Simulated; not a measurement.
# SnSe₂: density of states around the gap, and what it means for S

SnSe₂ (space group P3̄m1, No. 164), a = 3.811 Å and c = 6.136 Å. The bands were computed in the unnamed code with r²SCAN on 18 × 18 × 8 k-points. The Boltzmann equation is solved for rigid bands with a constant relaxation time τ. The run uses the measured cell.

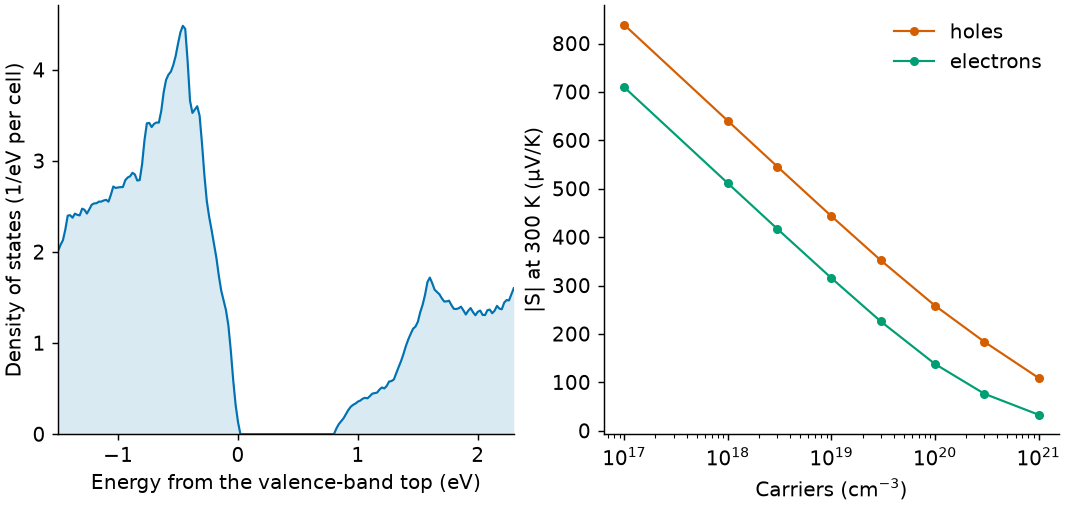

The computed gap is 0.81 eV; gaps from r²SCAN are as a rule too small. Within 0.3 eV of the edges of the gap the cell has 0.50 states below and 0.085 above, both spins counted. Where an edge holds more states, the same number of carriers leaves the Fermi level further out of the band, so |S| is larger for holes: 259 against 138 µV/K for electrons at 10²⁰ cm⁻³. Spin–orbit coupling is left out; it would split the bands at the edges, which can change the curves for holes most.

Wall times in the study that this comes from, which may hold more runs than are used here (unnamed code, r2SCAN, SnSe2, 3 atoms, k-mesh 9×9×6, cutoff 500 eV), all on 4 threads of Arm Neoverse V1, shared host:

| run | dense mesh | runs | wall time |
| --- | --- | --- | --- |
| SCF | – | 1 | 5.6 s |
| SCF, dense-mesh levels and bands, from a saved state | 18×18×8 | 1 | 15 s |
| SCF and states at listed k-points, from a saved state | – | 3 | 5.2 to 12 s each |
